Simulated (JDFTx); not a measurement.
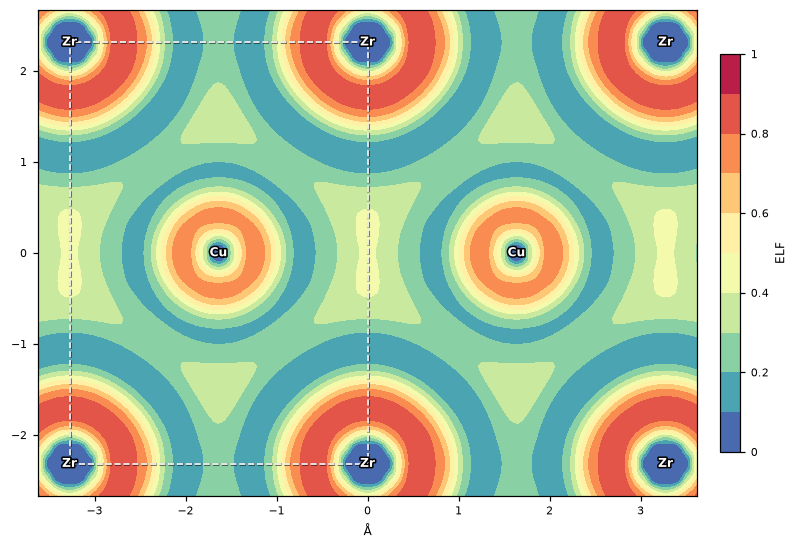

Figure 1: ZrCu. Electron localisation function on the (101) plane of the conventional cell.

Space group Pm-3m; a structure from a database of computed crystals, not necessarily the ambient phase.

Level of theory: JDFTx Kohn-Sham DFT of a periodic cell, PBE, PseudoDojo-SR-PBE-0.5-standard (JDFTx).

Core electrons are replaced by pseudopotentials, and the valence fields are smoothed inside the atomic spheres.

**Describe what can be read from this map.**

The plane passes through Zr and Cu nuclei.
Zr–Cu (2.84 Å): the ELF is about 0.20 at the midpoint; no shared electron pair shows on this line.
The features right at Zr and Cu lie inside the core regions, where the map follows smoothed inner orbitals and isn't to be read closely.

The PBE equation of state behind this (2 atoms in its input) needed 2.3 min of wall time on one thread of Arm Neoverse V1. The command was `jdftx -c 1 -i ZrCu.in -o ZrCu.out`. The host was shared, so the time is rough.
